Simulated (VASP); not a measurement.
# LaCuSeO: crystal structure

LaCuSeO (space group P4/nmm, No. 129), a = 3.981 Å and c = 8.542 Å. The picture shows the structure after relaxing cell and atoms with LDA in VASP.

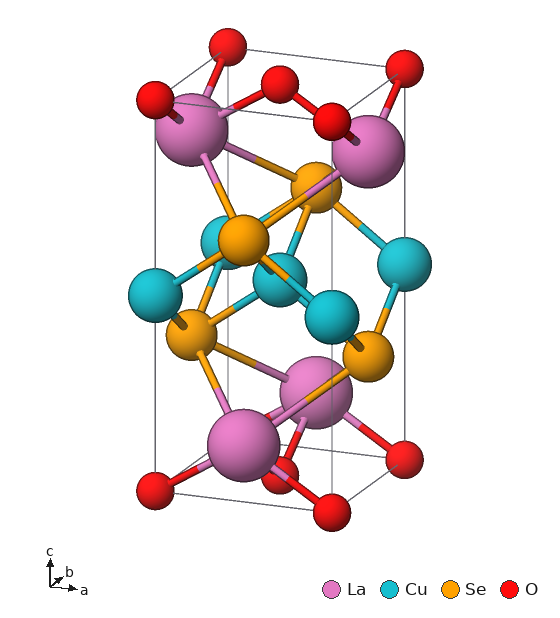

An atom on a face belongs half to this cell, one on an edge a quarter and one at a corner an eighth, since the neighbouring cells share it. That gives:

| element | place | drawn | share of each | atoms |
| --- | --- | --- | --- | --- |
| La | on a face | 4 | 1/2 | 2 |
| Cu | on an edge | 4 | 1/4 | 1 |
| Cu | inside | 1 | 1 | 1 |
| Se | on a face | 4 | 1/2 | 2 |
| O | at a corner | 8 | 1/8 | 1 |
| O | on a face | 2 | 1/2 | 1 |

So the cell holds 2 La, 2 Cu, 2 Se and 2 O, which is two formula units of LaCuSeO.

Its volume is 135.39 Å³ and the atoms in it weigh 594.84 u, so the density is 594.84 × 1.6605 / 135.39 = 7.30 g/cm³.

Measured cost: 3 min on 8 MPI ranks of Intel Xeon 6975P-C (Granite Rapids), shared host (VASP, cell relaxation, LDA, LaCuSeO, 8 atoms, k-mesh 6×6×4, cutoff 520 eV).
